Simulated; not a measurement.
# Si2IrPd2: the cost of one run

Method: DFT PBE, scalar-relativistic, plane waves, PAW.

2 further runs of the same task are left out: 1 that didn't finish, 1 set aside as unsound or not needed.

## Step 1: The system as given

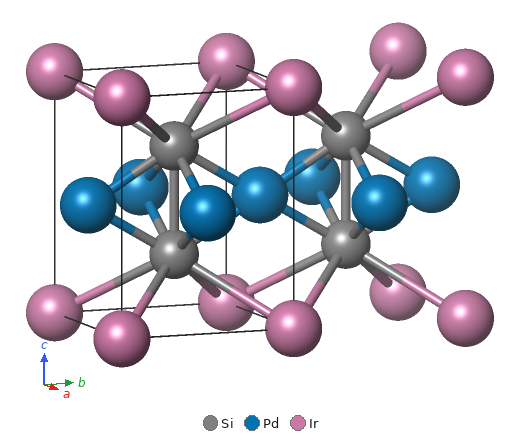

The starting structure, seen slightly off an axis (silicon grey, palladium blue, iridium pink). 1×2×1 cells are drawn. Atoms on the faces are drawn again on the opposite ones.

Structure file:

```cif
data_structure
_symmetry_space_group_name_H-M 'P4/mmm'
_symmetry_Int_Tables_number 123
_cell_length_a 3.7890
_cell_length_b 3.7890
_cell_length_c 5.0092
_cell_angle_alpha 90.000
_cell_angle_beta 90.000
_cell_angle_gamma 90.000
_cell_volume 71.91
loop_
_atom_site_label
_atom_site_type_symbol
_atom_site_symmetry_multiplicity
_atom_site_Wyckoff_symbol
_atom_site_fract_x
_atom_site_fract_y
_atom_site_fract_z
_atom_site_occupancy
Si1 Si 2 h 0.50000 0.50000 0.72471 1
Pd1 Pd 2 e 0.50000 0.00000 0.50000 1
Ir1 Ir 1 a 0.00000 0.00000 0.00000 1
```

Recipe of the guess: species swapped into a database cell of BaAs2Pd2 (P4/mmm, No. 123), with Ir on the Ba sites and Si on the As sites. Its size is a rough estimate.

## Step 2: The guess as it stands, on a coarse mesh

File input.yaml:

```yaml
crystal:
  lattice:
    - [3.7889881, 0.0, 0.0]
    - [0.0, 3.7889881, 0.0]
    - [0.0, 0.0, 5.00922872]
  atoms:
    - { symbol: Si, position: [0.5, 0.5, 0.72470683] }
    - { symbol: Si, position: [0.5, 0.5, 0.27529317] }
    - { symbol: Pd, position: [0.5, 0.0, 0.5] }
    - { symbol: Pd, position: [0.0, 0.5, 0.5] }
    - { symbol: Ir, position: [0.0, 0.0, 0.0] }
basis:
  ecutwfc: 420
kpoints:
  mp_grid: { grid: [4, 4, 4] }
hamiltonian:
  xc: pbe
scf:
  occupations: { method: gaussian, width: 0.1 }
  lower_state_search: "off"
output:
  forces: true
  stress: true
  eigenvalues: true
```

Command:

```sh
$ dft run input.yaml --threads 1 --pin off --max-ram 2560MiB --backend cpu --events-out ev --progress --plain --runs-dir out
```

What time and memory should one allow on 1 thread of Intel Xeon at 2.70GHz, shared host?

About 3.7 s, with a peak of 0.38 GiB.
